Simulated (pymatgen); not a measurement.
# X-ray and neutron powder patterns of V₃Ge

V₃Ge in the cubic space group Pm3̄n; a = 4.780 Å. The two patterns below are simulations from the same structure, for Cu Kα radiation (1.5418 Å) and neutrons of 1.5402 Å (without magnetic scattering). The axis d doesn’t depend on the wavelength, so lines of the same planes stand at the same place.

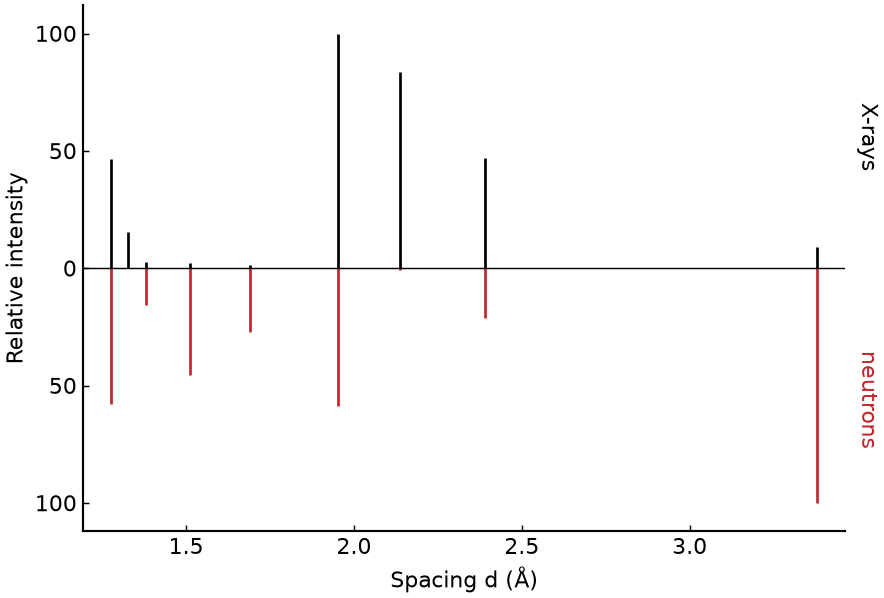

In the range that both cover, (211) (d = 1.951 Å) is the strongest line with X-rays and (110) (d = 3.380 Å) with neutrons. (110) goes from 9 % with X-rays to 100 % with neutrons. (210) goes from 84 % with X-rays to 1 % with neutrons. X-rays scatter from electrons, so Ge with 32 of them outweighs V with 23, and the atoms' scattering falls off towards small d. Neutrons scatter from nuclei, without such a fall-off, and with scattering lengths that have nothing to do with the number of electrons: 8.2 fm for Ge and −0.4 fm for V. The negative sign of V means a phase opposite to that of the other nuclei. Both patterns are scaled to their strongest line in the range shown; lines under about 0.5 % are missing.

Wall times of the underlying runs (pymatgen, V3Ge), all on 1 thread of Arm Neoverse V1, shared host:

| run | wall time |
| --- | --- |
| X-ray powder pattern | 1.4 s |
| neutron powder pattern | 1.4 s |
